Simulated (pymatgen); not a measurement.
# Ba₂CuP₂O₈: X-ray and neutron lines compared

Ba₂CuP₂O₈ in the monoclinic space group C2/m, with a = 12.235 Å, b = 5.143 Å, c = 6.916 Å and β = 105.7° (computed by DFT). The two patterns below are simulations from the same structure, for Mo Kα radiation (0.7107 Å) and neutrons of 1.5402 Å (without magnetic scattering). The axis Q = 4π sin θ/λ doesn’t depend on the wavelength, so lines of the same planes stand at the same place.

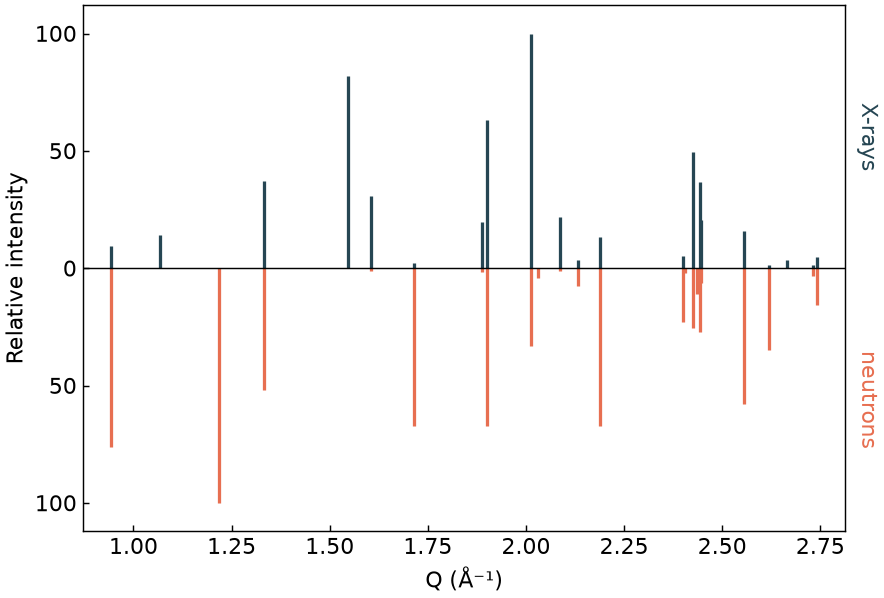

In the range that both cover, (310) (d = 3.121 Å) is the strongest line with X-rays and (201̄) (d = 5.158 Å) with neutrons. (001) goes from 10 % with X-rays to 76 % with neutrons. (310) goes from 100 % with X-rays to 33 % with neutrons. X-rays scatter from electrons, so Ba with 56 of them outweighs O with 8, and the atoms' scattering falls off towards high Q. Neutrons scatter from nuclei, without such a fall-off, and with scattering lengths that have nothing to do with the number of electrons: 5.1 fm for Ba, 7.7 fm for Cu, 5.1 fm for P and 5.8 fm for O. Both patterns are scaled to their strongest line in the range shown; lines under about 1 % are missing.

Wall times of the underlying runs (pymatgen, Ba2CuP2O8), all on 1 thread of Arm Neoverse V1, shared host:

| run | wall time |
| --- | --- |
| X-ray powder pattern | 1.6 s |
| neutron powder pattern | 1.4 s |
